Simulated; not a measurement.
# Single-point calculation of CaIrSi3

- system: CaIrSi3 (I4mm, 5 atoms in the cell)
- method: DFT, PBE, plane waves, PAW, no spin polarisation

The structure derives from a Materials Project entry. Figures and captions count atoms from 1; the log counts them from 0 in places.

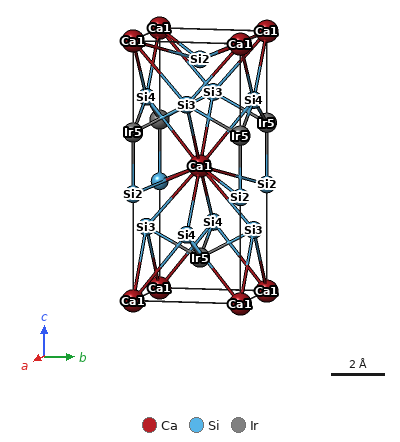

Figure 1. The input geometry (ball-and-stick view of the cell 2 times as large as that of the calculation, set on its symmetry axes, seen slightly off an axis; atoms are numbered from 1 in the order of the input).

## Input
```yaml
crystal:
  lattice:
    - [-2.1018813485, 2.1018813485, 4.9785828888]
    - [2.1018813485, -2.1018813485, 4.9785828888]
    - [2.1018813485, 2.1018813485, -4.9785828888]
  atoms:
    - { symbol: Ca, position: [0.9990541538, 0.9990541538, 0.0] }
    - { symbol: Si, position: [0.4095498727, 0.4095498727, 0.0] }
    - { symbol: Si, position: [0.2593120417, 0.7593120417, 0.5] }
    - { symbol: Si, position: [0.7593120417, 0.2593120417, 0.5] }
    - { symbol: Ir, position: [0.6469019, 0.6469019, 0.0] }
basis:
  ecutwfc: 420
kpoints:
  mp_grid: { grid: [6, 6, 6] }
  band_path:
    path:
      - [[0.0, 0.0, 0.0], [0.0, 0.0, 0.5], [0.25, 0.25, 0.25], [0.0, 0.5, 0.0], [0.0, 0.0, 0.0], [0.5, 0.5, -0.5], [0.29455997, 0.70544003, -0.29455997]]
      - [[-0.29455997, 0.29455997, 0.29455997], [0.0, 0.0, 0.0]]
      - [[0.0, 0.0, 0.5], [-0.08911995, 0.08911995, 0.5]]
      - [[0.5, 0.5, -0.08911995], [0.5, 0.5, -0.5]]
    npoints: 14
hamiltonian:
  xc: pbe
scf:
  occupations: { method: fermi_dirac, width: 0.15 }
  n_extra_bands: 12
output:
  forces: true
  stress: true
  eigenvalues: true
  populations: true
  dos: { projected: true, de: 0.02, nscf_kmesh: { grid: [9, 9, 9] } }
  bader: true
  write_density: true
  write_potential: true
  elf: true
  volumetric_format: npy
```

Hardware: 1 thread of Intel Xeon @ 2.50GHz (Skylake/Cascade Lake), 189 GiB of memory available, shared host.

Command:
```bash
dft run input.yaml --threads 1 --pin off --max-ram 2560MiB --backend cpu --events-out ev --progress --plain --runs-dir out
```

## What the program printed
```
scf.n_extra_bands = 12 over 20 filled bands (N_el = 39.0): the run solves 32 bands
Engine: dft, x86_64-unknown-linux-gnu
Pseudopotentials: kind: paw
Pseudopotential: Ca, paw, valence charge 10, recommended cutoff 420 eV (normal), Ca.paw
Pseudopotential: Si, paw, valence charge 4, recommended cutoff 420 eV (normal), Si.paw
Pseudopotential: Ir, paw, valence charge 17, recommended cutoff 420 eV (normal), Ir.paw
Functional definition: PBE
  parameter kappa = 0.804
  parameter beta = 0.06672455060314922
  exchange = pbe_x(kappa = kappa, mu = beta*pi^2/3)
  correlation = pbe_c(beta = beta)
Crystal: 5 atoms, lattice volume = 87.980 Å³
Basis set: ecut = 420 eV, 1677 PW (Γ), exchange–correlation on 80×80×80 points (8 copies of the dense FFT grid, shifted against one another)
Bands: 32, of which v1, the nominal top of the filled ones, is band 20 counted from 1 (19 counted from 0)
Symmetry: 8 space group operations
Space group: I4mm (ITA 107), of the structure as read, at distance tolerance 4.4e-5 Å
k-points: 30 of 216 (time reversal used)
Non-local potential: Ca, projectors of the file, l = 0: 3, l = 1: 2, l = 2: 2
Non-local potential: Si, projectors of the file, l = 0: 2, l = 1: 2, l = 2: 2
Non-local potential: Ir, projectors of the file, l = 0: 3, l = 1: 2, l = 2: 2, l = 3: 1
PAW form: soft (Blöchl's): semilocal exchange-correlation on the pseudo side does not see the compensation charge
PAW one-centre angular grid: Ca, 110 points (default); XC on 64 Gauss nodes
PAW one-centre angular grid: Si, 110 points (default); XC on 64 Gauss nodes
PAW one-centre angular grid: Ir, 590 points (default); XC on 64 Gauss nodes
Initial density: superposition of atomic densities (neutral atoms: chi_scale 0, normalization atom), corrected by the library's trained network
Initial wavefunctions: pseudopotential atomic-orbital guess
Functional: x = pbe(κ = 0.804, μ = 0.2195149727645171), c = pbe(β = 0.06672455060314922)
SCF iter   1: F=—  HF=-15662.816677 eV  |F-HF|=—  |Δ(HF+E_count)|=         —  Δρ=3.41e-3  dr2=1.53e-2  ethr=1.77e-3  ⟨swp⟩=8.1  Hψ=5303  notcnv=0  defer=5
preconditioner: auto → Kerker (q_TF=auto, 2.382 Å⁻¹)  [metal: Δε(μ)=0.125 eV  Ē_g=8.956 eV  σ=0.150 eV  W_gap=0.20  n_scr=14 (ndim 8)  ℏωp=19.0 eV  f_vac=0.000  D(μ)=1.73/eV (n_scr^D=10)]
SCF iter   2: F=—  HF=-15662.816221 eV  |F-HF|=—  |Δ(HF+E_count)|=   4.56e-4  Δρ=2.25e-3  dr2=9.53e-3  ethr=3.93e-5  ⟨swp⟩=1.3  Hψ=1213  notcnv=0  defer=6
SCF iter   3: F=—  HF=-15662.814803 eV  |F-HF|=—  |Δ(HF+E_count)|=   1.42e-3  Δρ=9.44e-4  dr2=1.05e-3  ethr=2.44e-5  ⟨swp⟩=2.1  Hψ=1149  notcnv=0  defer=6
SCF iter   4: F=—  HF=-15662.814659 eV  |F-HF|=—  |Δ(HF+E_count)|=   1.44e-4  Δρ=2.87e-4  dr2=8.82e-5  ethr=2.69e-6  ⟨swp⟩=2.1  Hψ=1152  notcnv=0  defer=6
SCF iter   5: F=—  HF=-15662.814656 eV  |F-HF|=—  |Δ(HF+E_count)|=   2.75e-6  Δρ=5.26e-5  dr2=4.04e-6  ethr=2.26e-7  ⟨swp⟩=2.6  Hψ=1163  notcnv=0  defer=6
SCF iter   6: F=—  HF=-15662.814656 eV  |F-HF|=—  |Δ(HF+E_count)|=   1.64e-7  Δρ=1.23e-5  dr2=2.57e-7  ethr=1.04e-8  ⟨swp⟩=2.5  Hψ=1303  notcnv=0  defer=6
SCF iter   7: F=-15662.814656 eV  HF=-15662.814656 eV  |F-HF|=7.34e-9  |Δ(HF+E_count)|=   3.29e-8  Δρ=2.66e-6  dr2=1.31e-8  ethr=2.56e-10  ⟨swp⟩=11.8  Hψ=5480  notcnv=0
SCF 1 converged in 7 iterations: F = -15662.814656 eV  dr2 = 1.31e-8
  greatest PAW one-centre occupation: 1.000 electrons in one spin orbital (limit 2), on the Ir atom at site 4 (counted from 0), in its partial waves of l = 0
NSCF: frozen V_eff on 130 k-points
NSCF: frozen V_eff on 75 k-points
SCF converged after 7 iterations
Free energy (F): -15662.814656 eV
Harris-Foulkes:  -15662.814656 eV  (|F-HF|=7.34e-9)
Internal energy: -15662.685981 eV  (E = F + TS)
E sigma→0 (E₀):  -15662.750319 eV
Entropy (-TS):   -0.128675 eV (-25.735 meV/atom)
Fermi energy:    11.408306 eV
--- Per-component energies (eV) ---
  E_band       = -345.601011
  E_kinetic    = 1027.257766
  E_local      = -2954.818875  (includes V_loc(G=0)·N_el)
  E_nonlocal   = 212.094341
  E_hartree    = 1144.881847
  E_xc         = -574.289490
  E_vxc        = -616.265633  (∫ρ·V_xc dr)
  E_paw        = -11619.536575  (= ΣΔE_a)
  E_vpaw       = -303.636236  (= ΣTr[D̂ρ^β])
  E_aug_tail   = 0.000086  (compensation charges beyond the density's cutoff)
  E_ewald      = -2898.275082
  E_smearing   = -0.128675  (= −TS)
  E_closure    = -0.000000  (closes the sum)
  Σ components = -15662.814656   (vs F -15662.814656, Δ=0.00e0)
--- Forces (eV/Å), atoms counted from 1 ---
  atom   1  Ca    -0.00000000     0.00000000    -0.00010798
  atom   2  Si    -0.00000000    -0.00000000    -0.00001003
  atom   3  Si    -0.00000000    -0.00000000     0.00002736
  atom   4  Si     0.00000000     0.00000000     0.00002736
  atom   5  Ir     0.00000000     0.00000000     0.00002487
  max |Σ_I F_I| component: 3.84e-5 eV/Å
--- Stress (GPa, compression-positive) ---
       -0.000324       0.000000      -0.000000
        0.000000      -0.000324       0.000000
       -0.000000      -0.000000       0.001191
  P = ⅓ Tr σ = 0.0002 GPa (0.002 kbar)
--- Band table (eV; the first three rows and the last of 30) ---
  k-point 0: bands = ["-80.5965", "-37.5564", "-37.5255", "-37.5255", "-29.1229", "-10.2233", "-10.1462", "-10.1462", "-0.5033", "4.7324", "5.0679", "6.3764", "6.3764", "7.2176", "8.6712", "8.8262", "9.0169", "10.2412", "10.2412", "11.9735", "11.9735", "12.2703", "14.3784", "15.3390", "15.7835", "15.7835", "16.2280", "16.9817", "17.0405", "17.0405", "17.8694", "18.7217"]
  k-point 1: bands = ["-80.5964", "-37.5562", "-37.5262", "-37.5262", "-29.1218", "-10.2201", "-10.1599", "-10.1570", "-0.0546", "4.3195", "4.8020", "5.9286", "6.6901", "7.6190", "8.0823", "8.6241", "9.3140", "10.1178", "10.6657", "10.8549", "11.6850", "13.4872", "14.3978", "15.1570", "15.7674", "15.7755", "16.1016", "16.8398", "17.0246", "17.9835", "18.7610", "18.8925"]
  k-point 2: bands = ["-80.5964", "-37.5558", "-37.5274", "-37.5274", "-29.1197", "-10.2150", "-10.1820", "-10.1784", "1.1831", "3.4228", "4.3864", "5.6241", "6.9952", "7.2814", "7.7906", "8.3957", "9.3090", "9.3805", "9.5381", "10.4762", "14.0711", "14.2463", "14.6655", "15.6569", "15.8480", "16.0251", "16.1880", "16.7347", "16.8483", "17.7619", "18.8868", "19.0770"]
  k-point 29: bands = ["-80.5965", "-37.5564", "-37.5256", "-37.5256", "-29.1227", "-10.2340", "-10.1465", "-10.1465", "0.0583", "3.0997", "4.8721", "6.7452", "6.7452", "6.8405", "8.7247", "8.9694", "8.9694", "9.8395", "11.0801", "13.3861", "13.3861", "13.9173", "14.0579", "14.9611", "15.3676", "15.3676", "15.4990", "16.1441", "16.3486", "17.1138", "17.1138", "18.9728"]
--- Löwdin populations: 5 sites ---
  site symbol       q [e]
     0     Ca      8.3663
     1     Si      4.4874
     2     Si      4.2743
     3     Si      4.2743
     4     Ir     16.8932
  spilling = 0.018067 (of n_electrons = 39.000000)
--- Bader charges: 5 sites ---
  site symbol  charge [e]  shift [e]
     0     Ca      1.3571     0.0000
     1     Si     -0.1737     0.0051
     2     Si      0.4789     0.0095
     3     Si      0.4789     0.0095
     4     Ir     -2.1411     0.0240
  estimated error of the sums over rays = 8.6e-4 e
```

## File bader_charges.tsv
```
# site	symbol	x_ang	y_ang	z_ang	partial_charge_e	electrons	volume_ang3	relative_density_drop	shared_charge_e	partial_wave_shift_e
# quadrature_error_electrons = 8.6e-4
0	Ca	0.0000	0.0000	9.9477	1.35707	18.64293	13.27	-	1.35707	0.00000
1	Si	0.0000	0.0000	4.0780	-0.17369	14.17369	18.05	-	-0.17369	0.00511
2	Si	2.1019	0.0000	2.5820	0.47889	13.52111	14.93	-	0.47889	0.00946
3	Si	0.0000	2.1019	2.5820	0.47888	13.52112	14.93	-	0.47888	0.00946
4	Ir	0.0000	0.0000	6.4413	-2.14115	79.14115	26.81	-	-2.14115	0.02402
```

## Summary

| quantity | value |
| --- | --- |
| outcome | converged |
| space group (tolerance 0.01 Å) | I4mm (107) |
| electrons treated | 39 |
| free energy | −15662.8147 eV |
| Fermi energy | 11.408 eV |
| gap on the k-point mesh | none (metallic) |
| pressure | 0.00 GPa |
| largest force (length of the vector) | under 0.001 eV/Å |
| wall time | 3.4 min |
| peak memory | 0.51 GiB |

## Notes

These settings are looser than, or depart from, a standard set-up, so the numbers are not reference values for this system. Results for this metal are sensitive to the k-point mesh. Spin–orbit coupling is left out, which matters for Ir.
